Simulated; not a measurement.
# Preparing CdS (P6_3mc) as a host crystal

Before any defect goes in: CdS (P6_3mc) at rest, and how it screens a charge.

Method: plane-wave PAW DFT, r2SCAN; relaxation of the host's cell and atoms; PAW set soft_1, in the first sound run; inputs show where later runs differ.

**1. The starting structure**

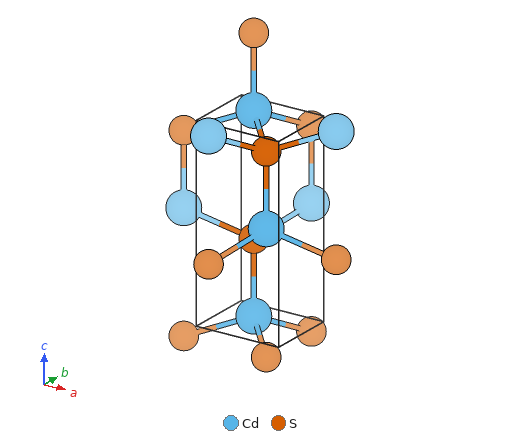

The cell as given, slightly off an axis (cadmium blue, sulfur orange). Some periodic images of atoms are drawn too.

**2. Host cell relaxation**

Cell and atoms are relaxed together, until forces and stress fall under their thresholds.

Contents of cell/input.yaml:

```yaml
crystal:
  lattice:
    - [4.1688381, 0.0, 0.0]
    - [-2.084419, 3.6103197, 0.0]
    - [0.0, 0.0, 6.7796174]
  atoms:
    - { symbol: Cd, position: [0.66666667, 0.33333333, 0.50022437] }
    - { symbol: Cd, position: [0.33333333, 0.66666667, 0.00022437] }
    - { symbol: S, position: [0.66666667, 0.33333333, 0.87677563] }
    - { symbol: S, position: [0.33333333, 0.66666667, 0.37677563] }
basis:
  ecutwfc: 500
  xc_grid: 2
hamiltonian:
  xc: r2scan
  pseudopotentials: { kind: paw, paw: { folder: soft_1 } }
kpoints:
  mp_grid: { grid: [8, 8, 4] }
scf:
  occupations: { method: fixed }
  max_iter: 100
relax:
  f_tol: 0.005
  max_steps: 60
  cell: {}
output:
  forces: true
  stress: true
checkpoint:
  write: "../cell.run"
  compress: false
  write_wavefunctions: false
  write_every: 100000
```

Launch:

```sh
$ dft run input.yaml --threads 32 --pin off --max-ram 56524MiB --backend cuda --events-out ev --progress --plain --runs-dir out --max-vram 78GiB
```

Numbers of over 12 decimals in the logs are rounded to 6 here.

Log:

```text
Engine: dft, aarch64-unknown-linux-gnu
[...]
Pseudopotential: Cd, paw, valence charge 20, recommended cutoff 500 eV (meta_gga), soft_1/Cd.paw
Pseudopotential: S, paw, valence charge 6, recommended cutoff 500 eV (meta_gga), soft_1/S.paw
Functional definition: r2SCAN
[...]
Crystal: 4 atoms, lattice volume = 102.039 Å³
Basis set: ecut = 500 eV, 2611 PW (Γ), exchange–correlation on 64×64×100 points (8 copies of the dense FFT grid, shifted against one another)
Bands: 32, of which v1, the nominal top of the filled ones, is band 26 counted from 1 (25 counted from 0)
[...]
Space group: P63mc (ITA 186), of the structure as read, at distance tolerance 4.7e-5 Å
k-points: 30 of 256 (time reversal used)
[...]
Functional: x = r2scan, c = r2scan; τ floored in thin density (d = 2e-4 eV/Å³)
[...]
SCF 3 converged in 5 iterations: F = -18351.350688 eV  dr2 = 3.43e-11
relax step   3: F+E_penalty+E_count = -18351.35068849 eV  Δ(F+E_penalty+E_count) = +1.658e-4 eV  max|allowed force component| = 3.065e-3 eV/Å  Δτ_max = 0.0000 Å  P = +0.026 GPa  Ω = 101.615 Å³  stress [...]
basis re-selected at this cell: Δ(F+E_penalty+E_count) = +1.658e-4 eV, ΔP = -0.000 GPa vs the last step (what re-selecting the basis moved, of the pressure what is left beyond the Pulay correction tha [...]
SCF converged after 5 iterations
Free energy (F): -18351.350688 eV
[...]
Fermi energy:    6.310357 eV
--- Per-component energies (eV) ---
[...]
--- Forces (eV/Å), atoms counted from 1 ---
[...]
--- Stress (GPa, compression-positive) ---
        0.022389       0.000000       0.000000
        0.000000       0.022389      -0.000000
        0.000000       0.000000       0.032051
  P = ⅓ Tr σ = 0.0256 GPa (0.256 kbar)
--- Band table (eV; the first three rows and the last of 30) ---
[...]
--- Relaxed structure (2 steps of the walk, 2 accepted, 1 SCFs on fresh bases) ---
[...]
```

Elapsed: 2.7 s, on 1 × NVIDIA GB200 with 32 threads of Arm Neoverse V2, shared host; peak memory 1.1 GiB.

Relaxation path:

| step | energy less that of the first step (eV) | largest force component (eV/Å) | pressure (GPa) | volume (Å³) |
| --- | --- | --- | --- | --- |
| 1 | 0.0000 | 0.0064 | -0.22 | 102.04 |
| 2 | -0.0004 | 0.0031 | 0.03 | 101.62 |
| 3* | -0.0003 | 0.0031 | 0.03 | 101.62 |

Relaxation steps marked * repeat the geometry before them on a plane-wave basis chosen anew for their cell, so energy and pressure can jump there.

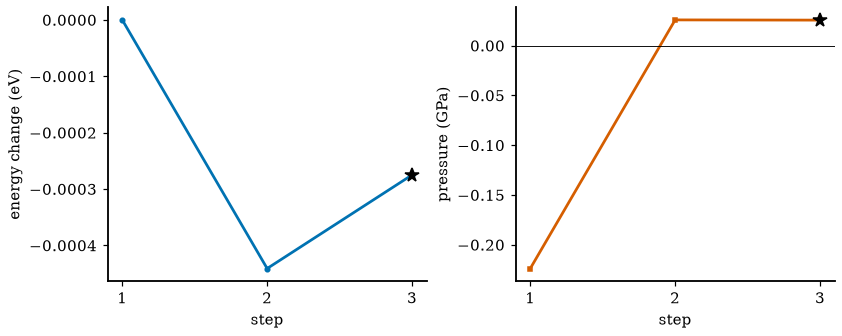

Energy and pressure along the relaxation. Stars mark steps on a basis chosen anew.

| conventional cell, symmetrised | before | after | change |
| --- | --- | --- | --- |
| a (Å) | 4.169 | 4.164 | -0.1 % |
| b (Å) | 4.169 | 4.164 | -0.1 % |
| c (Å) | 6.780 | 6.768 | -0.2 % |
| volume (Å³/atom) | 25.51 | 25.40 | -0.4 % |

The relaxed structure:

```xyz
4
Lattice="4.1639 0.0000 0.0000 -2.0819 3.6060 0.0000 0.0000 0.0000 6.7675" Properties=species:S:1:pos:R:3 pbc="T T T"
Cd    2.0819    1.2020    3.3845
Cd    0.0000    2.4040    0.0007
S     2.0819    1.2020    5.9344
S     0.0000    2.4040    2.5506
```

This step gave:

| Quantity | Value |
| --- | --- |
| pressure | 0.02561 GPa |

The cell shrank by 0.4 % in volume.

**3. Dielectric tensors of the host**

The response to a uniform electric field gives the electronic dielectric tensor.

This step: plane-wave PAW DFPT, PBEsol; dielectric tensors, Born charges and zone-centre modes of the host; PAW set soft_1.

Contents of eps/input.yaml:

```yaml
crystal:
  lattice:
    - [4.163892714, -2.88e-08, 0.0]
    - [-2.081946332, 3.6060368833, 0.0]
    - [0.0, 0.0, 6.7675079654]
  atoms:
    - { symbol: Cd, position: [0.6666666667, 0.3333333333, 0.5001052249] }
    - { symbol: Cd, position: [0.3333333333, 0.6666666667, 0.0001052249] }
    - { symbol: S, position: [0.6666666667, 0.3333333333, 0.8768947751] }
    - { symbol: S, position: [0.3333333333, 0.6666666667, 0.3768947751] }
basis:
  ecutwfc: 420
hamiltonian:
  xc: pbesol
  pseudopotentials: { kind: paw, paw: { folder: soft_1 }, xc_functional: pbe }
kpoints:
  mp_grid: { grid: [7, 7, 4] }
scf:
  occupations: { method: fixed }
  max_iter: 100
phonons:
  method: dfpt
  dielectric: true
  rigid_motions: translations
```

Log:

```text
[...]
Crystal: 4 atoms, lattice volume = 101.615 Å³
Basis set: ecut = 420 eV, 1985 PW (Γ), exchange–correlation on 60×60×96 points (8 copies of the dense FFT grid, shifted against one another)
Bands: 32, of which v1, the nominal top of the filled ones, is band 26 counted from 1 (25 counted from 0)
[...]
k-points: 60 of 196 (irreducible under 2 space group operations, time reversal used)
[...]
SCF iter   1: F=—  HF=-18140.677790 eV  |F-HF|=—  |Δ(HF+E_count)|=         —  Δρ=2.53e-2  dr2=4.98e-1  ethr=3.10e-3  ⟨swp⟩=4.9  Hψ=6750  notcnv=0  defer=238
[...]
k-points: 90
[...]
SCF iter   3: F=—  HF=-18140.552348 eV  |F-HF|=—  |Δ(HF+E_count)|=   1.65e-6  Δρ=1.68e-5  dr2=1.75e-7  ethr=4.23e-9
SCF iter   4: F=-18140.552349 eV  HF=-18140.552349 eV  |F-HF|=3.61e-8  |Δ(HF+E_count)|=   4.79e-8  Δρ=4.27e-6  dr2=3.57e-8  ethr=3.36e-10
SCF 1 converged in 4 iterations: F = -18140.552349 eV  dr2 = 3.57e-8
[...]
WARN: field response: ε∞ stands inside a basis, on 10×10×6 points; the force constants stand on the 7×7×4 k-mesh, whose period is 8.95 times the interband length at k = (0.0000, 0.0000, 0.0000), direc [...]
SCF converged after 10 iterations
Free energy (F): -18140.570082 eV
[...]
Fermi energy:    6.468996 eV
[...]
--- Band table (eV; the first three rows and the last of 60) ---
[...]
--- Phonons (Γ-DFPT): 4 representative perturbations + reference (Σ response iterations 22) ---
  k mesh reduced under 2 symmetry operations, with k and −k counted as one. Each operation leaves every solved perturbation unchanged. A smaller set is not considered because the run solves the response to a homogeneous field
  ASR residual: 3.106e-5 → 0.000e0 eV/Å²; symmetrization residual: 1.298e-6 eV/Å²
  ASR residual per site (eV/Å²): 6.27e-6 6.27e-6 3.11e-5 3.11e-5
  Γ frequencies (cm⁻¹): 0.00 0.00 0.00 44.57 44.57 129.67 216.93 224.47 224.47 236.52 236.52 283.76
  ε∞ (high-frequency dielectric tensor):
        6.285733    -0.000000     0.000000
        0.000000     6.285733    -0.000000
        0.000000    -0.000000     6.378705
  ε⁰ (static dielectric tensor: ions relaxed, cell fixed):
        9.816362    -0.000000     0.000000
        0.000000     9.816362    -0.000000
        0.000000    -0.000000    10.488063
  ε⁰ − ε∞ (ionic part):
        3.530628    -0.000000     0.000000
       -0.000000     3.530628    -0.000000
        0.000000    -0.000000     4.109357
  softest optical mode at Γ: 44.57 cm⁻¹; the repairs (sum rule, projections) moved no ω² at Γ by more than (0.63 cm⁻¹)²
  Born effective charges Z* (e; rows j = field, columns β = displacement):
    site 0:
         2.14057   -0.00000    0.00000
        -0.00000    2.14057   -0.00000
         0.00000   -0.00000    2.23177
    site 1:
         2.14057   -0.00000    0.00000
        -0.00000    2.14057   -0.00000
         0.00000   -0.00000    2.23177
    site 2:
        -2.14057    0.00000   -0.00000
         0.00000   -2.14057    0.00000
        -0.00000    0.00000   -2.23177
    site 3:
        -2.14057    0.00000   -0.00000
         0.00000   -2.14057    0.00000
        -0.00000    0.00000   -2.23177
  Z* charge neutrality: 7.053e-3 e pre-enforcement
  solved inside a basis spanned on kpoints, on 10×10×6 k-points transformed towards the longest dipole: ε∞ is read to err by 2.5e-2, Z* by 2.4e-2 e (field_mesh: kpoints solves on kpoints); Z* is corrected for what the basis lacks
  optical modes at Γ without the LO–TO term, one row a degenerate level:
      ω (cm⁻¹)  modes    IR ((D/Å)²/amu)
         44.57      2             0.0000
        129.67      1             0.0000
        216.93      1             9.2129
        224.47      2            16.9507
        236.52      2             0.0000
        283.76      1             0.0000
  optical modes at Γ + LO–TO along q̂ = [1.0000, 0.0000, 0.0000]:
      ω (cm⁻¹)  modes    IR ((D/Å)²/amu)
         44.57      2             0.0000
        129.67      1             0.0000
        216.93      1             9.2129
        224.47      1             8.4753
        236.52      2             0.0000
        280.51      1             8.4753
        283.76      1             0.0000
  optical modes at Γ + LO–TO along q̂ = [0.0000, 1.0000, 0.0000]:
      ω (cm⁻¹)  modes    IR ((D/Å)²/amu)
         44.57      2             0.0000
        129.67      1             0.0000
        216.93      1             9.2129
        224.47      1             8.4753
        236.52      2             0.0000
        280.51      1             8.4753
        283.76      1             0.0000
  optical modes at Γ + LO–TO along q̂ = [0.0000, 0.0000, 1.0000]:
      ω (cm⁻¹)  modes    IR ((D/Å)²/amu)
         44.57      2             0.0000
        129.67      1             0.0000
        224.47      2            16.9507
        236.52      2             0.0000
        278.16      1             9.2129
        283.76      1             0.0000
[...]
```

The job ended after 11 s (1 × NVIDIA GB200 with 32 threads; peak memory 2.3 GiB).

Electronic dielectric tensor:

```
6.29 0.00 0.00
0.00 6.29 0.00
0.00 0.00 6.38
```

Static dielectric tensor:

```
 9.82  0.00  0.00
 0.00  9.82  0.00
 0.00  0.00 10.49
```

The principal values of the electronic dielectric tensor are 6.29, 6.29 and 6.38. The principal values of the static dielectric tensor are 9.82, 9.82 and 10.49.

**4. Primitive cell on a dense mesh**

A dense mesh gives the host's converged energy, against which the supercell's sampling is tested.

This step: plane-wave PAW DFT, r2SCAN; single point of the host's primitive cell on a dense mesh; PAW set soft_1.

Contents of dense/input.yaml:

```yaml
crystal:
  lattice:
    - [4.163892714, -2.88e-08, 0.0]
    - [-2.081946332, 3.6060368833, 0.0]
    - [0.0, 0.0, 6.7675079654]
  atoms:
    - { symbol: Cd, position: [0.6666666667, 0.3333333333, 0.5001052249] }
    - { symbol: Cd, position: [0.3333333333, 0.6666666667, 0.0001052249] }
    - { symbol: S, position: [0.6666666667, 0.3333333333, 0.8768947751] }
    - { symbol: S, position: [0.3333333333, 0.6666666667, 0.3768947751] }
basis:
  ecutwfc: 500
  xc_grid: 2
hamiltonian:
  xc: r2scan
  pseudopotentials: { kind: paw, paw: { folder: soft_1 } }
kpoints:
  mp_grid: { grid: [8, 8, 4] }
scf:
  occupations: { method: fermi_dirac, width: 0.01 }
  max_iter: 80
```

Log:

```text
[...]
Crystal: 4 atoms, lattice volume = 101.615 Å³
Basis set: ecut = 500 eV, 2575 PW (Γ), exchange–correlation on 64×64×100 points (8 copies of the dense FFT grid, shifted against one another)
Bands: 30, of which v1, the nominal top of the filled ones, is band 26 counted from 1 (25 counted from 0)
[...]
k-points: 30 of 256 (time reversal used)
[...]
SCF iter   2: F=—  HF=-18351.301007 eV  |F-HF|=—  |Δ(HF+E_count)|=   2.54e-2  Δρ=1.59e-2  dr2=2.04e-1  dr2_τ=1.80e-2  ethr=1.50e-3  ⟨swp⟩=3.0  Hψ=1802  notcnv=0
[...]
SCF iter   7: F=—  HF=-18351.350688 eV  |F-HF|=—  |Δ(HF+E_count)|=   2.62e-6  Δρ=1.28e-5  dr2=1.67e-7  dr2_τ=2.93e-9  ethr=6.27e-9  ⟨swp⟩=2.0  Hψ=1438  notcnv=0
SCF iter   8: F=-18351.350688 eV  HF=-18351.350688 eV  |F-HF|=1.94e-9  |Δ(HF+E_count)|=   9.48e-8  Δρ=3.19e-6  dr2=9.50e-9  dr2_τ=3.13e-10  ethr=1.95e-10  ⟨swp⟩=3.0  Hψ=2150  notcnv=0
SCF 1 converged in 8 iterations: F = -18351.350688 eV  dr2 = 9.50e-9
[...]
SCF converged after 8 iterations
Free energy (F): -18351.350688 eV
[...]
Fermi energy:    7.127708 eV
[...]
```

It took 1.7 s on 1 × NVIDIA GB200 with 32 threads; peak memory 1.1 GiB; 2.6 s of CPU time.

**5. Self-consistent run**

This step: plane-wave PAW DFT, r2SCAN; single point of the defect-free supercell, a test of its k-points; PAW set soft_1.

System of this step: CdS (P6_3mc). The cell holds 72 atoms: 36 Cd and 36 S. Its edges and angles: a = 12.492 Å, b = 12.492 Å, c = 13.535 Å, α = 90.0°, β = 90.0°, γ = 120.0°.

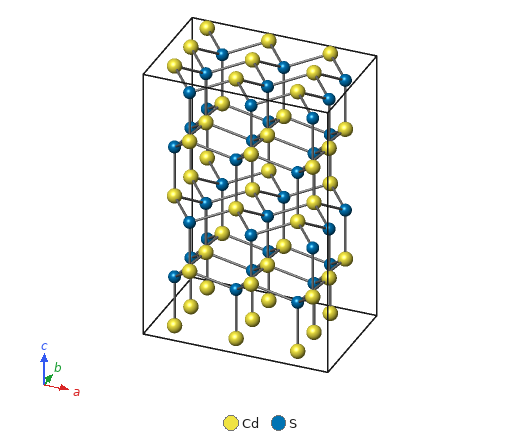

The cell of this step (cadmium yellow, sulfur blue). Some periodic images of atoms are drawn too.

Contents of pristine.sampling/input.yaml:

```yaml
crystal:
  lattice:
    - [12.4916781419, -8.65e-08, 0.0]
    - [-6.245838996, 10.81811065, 0.0]
    - [0.0, 0.0, 13.5350159308]
  atoms:
    - { symbol: Cd, position: [0.2222222222, 0.1111111111, 0.2500526124] }
    - { symbol: Cd, position: [0.1111111111, 0.2222222222, 5.26124e-05] }
    - { symbol: S, position: [0.2222222222, 0.1111111111, 0.4384473876] }
    - { symbol: S, position: [0.1111111111, 0.2222222222, 0.1884473876] }
    - { symbol: Cd, position: [0.2222222222, 0.1111111111, 0.7500526124] }
    - { symbol: Cd, position: [0.1111111111, 0.2222222222, 0.5000526124] }
    - { symbol: S, position: [0.2222222222, 0.1111111111, 0.9384473876] }
    - { symbol: S, position: [0.1111111111, 0.2222222222, 0.6884473876] }
    - { symbol: Cd, position: [0.2222222222, 0.4444444444, 0.2500526124] }
    - { symbol: Cd, position: [0.1111111111, 0.5555555556, 5.26124e-05] }
    - { symbol: S, position: [0.2222222222, 0.4444444444, 0.4384473876] }
    - { symbol: S, position: [0.1111111111, 0.5555555556, 0.1884473876] }
    - { symbol: Cd, position: [0.2222222222, 0.4444444444, 0.7500526124] }
    - { symbol: Cd, position: [0.1111111111, 0.5555555556, 0.5000526124] }
    - { symbol: S, position: [0.2222222222, 0.4444444444, 0.9384473876] }
    - { symbol: S, position: [0.1111111111, 0.5555555556, 0.6884473876] }
    - { symbol: Cd, position: [0.2222222222, 0.7777777778, 0.2500526124] }
    - { symbol: Cd, position: [0.1111111111, 0.8888888889, 5.26124e-05] }
    - { symbol: S, position: [0.2222222222, 0.7777777778, 0.4384473876] }
    - { symbol: S, position: [0.1111111111, 0.8888888889, 0.1884473876] }
    - { symbol: Cd, position: [0.2222222222, 0.7777777778, 0.7500526124] }
    - { symbol: Cd, position: [0.1111111111, 0.8888888889, 0.5000526124] }
    - { symbol: S, position: [0.2222222222, 0.7777777778, 0.9384473876] }
    - { symbol: S, position: [0.1111111111, 0.8888888889, 0.6884473876] }
    - { symbol: Cd, position: [0.5555555556, 0.1111111111, 0.2500526124] }
    - { symbol: Cd, position: [0.4444444444, 0.2222222222, 5.26124e-05] }
    - { symbol: S, position: [0.5555555556, 0.1111111111, 0.4384473876] }
    - { symbol: S, position: [0.4444444444, 0.2222222222, 0.1884473876] }
    - { symbol: Cd, position: [0.5555555556, 0.1111111111, 0.7500526124] }
    - { symbol: Cd, position: [0.4444444444, 0.2222222222, 0.5000526124] }
    - { symbol: S, position: [0.5555555556, 0.1111111111, 0.9384473876] }
    - { symbol: S, position: [0.4444444444, 0.2222222222, 0.6884473876] }
    - { symbol: Cd, position: [0.5555555556, 0.4444444444, 0.2500526124] }
    - { symbol: Cd, position: [0.4444444444, 0.5555555556, 5.26124e-05] }
    - { symbol: S, position: [0.5555555556, 0.4444444444, 0.4384473876] }
    - { symbol: S, position: [0.4444444444, 0.5555555556, 0.1884473876] }
    - { symbol: Cd, position: [0.5555555556, 0.4444444444, 0.7500526124] }
    - { symbol: Cd, position: [0.4444444444, 0.5555555556, 0.5000526124] }
    - { symbol: S, position: [0.5555555556, 0.4444444444, 0.9384473876] }
    - { symbol: S, position: [0.4444444444, 0.5555555556, 0.6884473876] }
    - { symbol: Cd, position: [0.5555555556, 0.7777777778, 0.2500526124] }
    - { symbol: Cd, position: [0.4444444444, 0.8888888889, 5.26124e-05] }
    - { symbol: S, position: [0.5555555556, 0.7777777778, 0.4384473876] }
    - { symbol: S, position: [0.4444444444, 0.8888888889, 0.1884473876] }
    - { symbol: Cd, position: [0.5555555556, 0.7777777778, 0.7500526124] }
    - { symbol: Cd, position: [0.4444444444, 0.8888888889, 0.5000526124] }
    - { symbol: S, position: [0.5555555556, 0.7777777778, 0.9384473876] }
    - { symbol: S, position: [0.4444444444, 0.8888888889, 0.6884473876] }
    - { symbol: Cd, position: [0.8888888889, 0.1111111111, 0.2500526124] }
    - { symbol: Cd, position: [0.7777777778, 0.2222222222, 5.26124e-05] }
    - { symbol: S, position: [0.8888888889, 0.1111111111, 0.4384473876] }
    - { symbol: S, position: [0.7777777778, 0.2222222222, 0.1884473876] }
    - { symbol: Cd, position: [0.8888888889, 0.1111111111, 0.7500526124] }
    - { symbol: Cd, position: [0.7777777778, 0.2222222222, 0.5000526124] }
    - { symbol: S, position: [0.8888888889, 0.1111111111, 0.9384473876] }
    - { symbol: S, position: [0.7777777778, 0.2222222222, 0.6884473876] }
    - { symbol: Cd, position: [0.8888888889, 0.4444444444, 0.2500526124] }
    - { symbol: Cd, position: [0.7777777778, 0.5555555556, 5.26124e-05] }
    - { symbol: S, position: [0.8888888889, 0.4444444444, 0.4384473876] }
    - { symbol: S, position: [0.7777777778, 0.5555555556, 0.1884473876] }
    - { symbol: Cd, position: [0.8888888889, 0.4444444444, 0.7500526124] }
    - { symbol: Cd, position: [0.7777777778, 0.5555555556, 0.5000526124] }
    - { symbol: S, position: [0.8888888889, 0.4444444444, 0.9384473876] }
    - { symbol: S, position: [0.7777777778, 0.5555555556, 0.6884473876] }
    - { symbol: Cd, position: [0.8888888889, 0.7777777778, 0.2500526124] }
    - { symbol: Cd, position: [0.7777777778, 0.8888888889, 5.26124e-05] }
    - { symbol: S, position: [0.8888888889, 0.7777777778, 0.4384473876] }
    - { symbol: S, position: [0.7777777778, 0.8888888889, 0.1884473876] }
    - { symbol: Cd, position: [0.8888888889, 0.7777777778, 0.7500526124] }
    - { symbol: Cd, position: [0.7777777778, 0.8888888889, 0.5000526124] }
    - { symbol: S, position: [0.8888888889, 0.7777777778, 0.9384473876] }
    - { symbol: S, position: [0.7777777778, 0.8888888889, 0.6884473876] }
basis:
  ecutwfc: 500
  xc_grid: 2
hamiltonian:
  xc: r2scan
  pseudopotentials: { kind: paw, paw: { folder: soft_1 } }
kpoints:
  mp_grid: { grid: [1, 1, 1], shift: [0.25, 0.25, 0.25] }
scf:
  occupations: { method: fermi_dirac, width: 0.01 }
  max_iter: 80
```

Log:

```text
[...]
Crystal: 72 atoms, lattice volume = 1829.073 Å³
Basis set: ecut = 500 eV, 46549 PW (Γ), exchange–correlation on 192×192×200 points (8 copies of the dense FFT grid, shifted against one another)
Bands: 540, of which v1, the nominal top of the filled ones, is band 468 counted from 1 (467 counted from 0)
[...]
k-points: 1
[...]
SCF iter   2: F=—  HF=-330324.219632 eV  |F-HF|=—  |Δ(HF+E_count)|=   3.92e-1  Δρ=1.58e-2  dr2=3.59e0  dr2_τ=3.21e-1  ethr=1.46e-3  ⟨swp⟩=4.0  Hψ=1120  notcnv=0
[...]
SCF iter   7: F=—  HF=-330325.102040 eV  |F-HF|=—  |Δ(HF+E_count)|=   1.39e-2  Δρ=9.76e-6  dr2=2.22e-6  dr2_τ=7.27e-8  ethr=5.23e-9  ⟨swp⟩=2.0  Hψ=796  notcnv=0  defer=68
SCF iter   8: F=-330325.102042 eV  HF=-330325.102042 eV  |F-HF|=2.91e-8  |Δ(HF+E_count)|=   1.57e-6  Δρ=2.30e-6  dr2=1.04e-7  dr2_τ=5.17e-9  ethr=1.07e-10  ⟨swp⟩=3.0  Hψ=1299  notcnv=0
SCF 1 converged in 8 iterations: F = -330325.102042 eV  dr2 = 1.04e-7
[...]
SCF converged after 8 iterations
Free energy (F): -330325.102042 eV
[...]
Fermi energy:    7.547525 eV
[...]
```

Elapsed: 1.9 s, on 1 × NVIDIA GB200 with 32 threads; peak memory 1.5 GiB.

This step gave:

```
energy over dense mesh : -0.01097 eV/atom
```

(Part 1 of 2 ends here.)

[Logs are printed without paths, hosts, clocks, repeated set-up lines and the standing remarks that a program may print on its own settings, such as how far it seeks lower states.]

[Hosts, paths, dates, database ids (printed as entryN), source tags and the programs' standing remarks are cut or masked in the printed files.]

[Runs of the host that timed out are not shown.]

[For some hosts the program warned that the k-mesh of the response run may be too coarse for force constants and the static dielectric constant; such warnings are not always shown.]
